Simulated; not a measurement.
# How the atoms sit in MgCr₂O₄

MgCr₂O₄, tetragonal, space group I4₁/amd (No. 141), a = 5.910 Å and c = 8.016 Å. The picture shows the structure after relaxing cell and atoms with PBEsol with D3(BJ) dispersion.

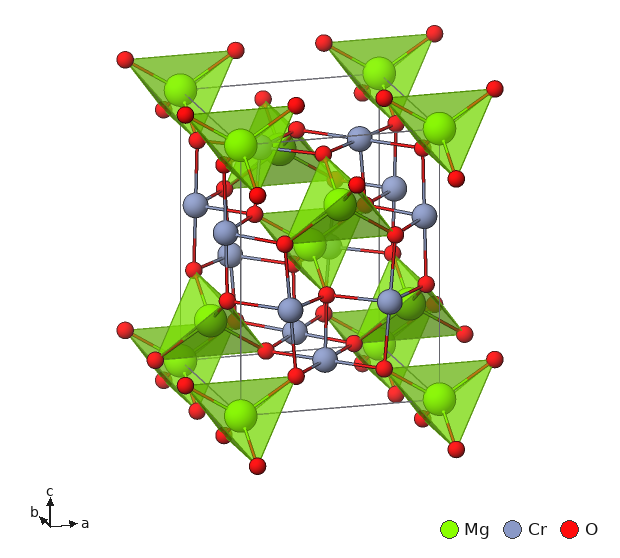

The Mg atoms sit inside the shaded polyhedra. Thin lines mark the conventional cell. Atoms beyond the cell are drawn where they complete the neighbours of those inside.

Each Mg has four O neighbours, 1.94 Å away, at the corners of a tetrahedron. Each Cr has six O neighbours, 1.97–1.98 Å away, at the corners of an octahedron. No two MgO₄ tetrahedra have an atom in common. The CrO₆ octahedra share edges with one another. Each O is bound to three Cr and one Mg. Taken together, the bonds run through the whole crystal in three dimensions.

The conventional cell holds 4 formula units in 280.0 Å³, which makes a density of 4.56 g/cm³.

Run time: 1.8 min on 4 threads of Arm Neoverse V1, shared host (cell relaxation, PBEsol+D3(BJ), spin-polarised, MgCr2O4, 14 atoms, k-mesh 4×4×4, cutoff 420 eV).
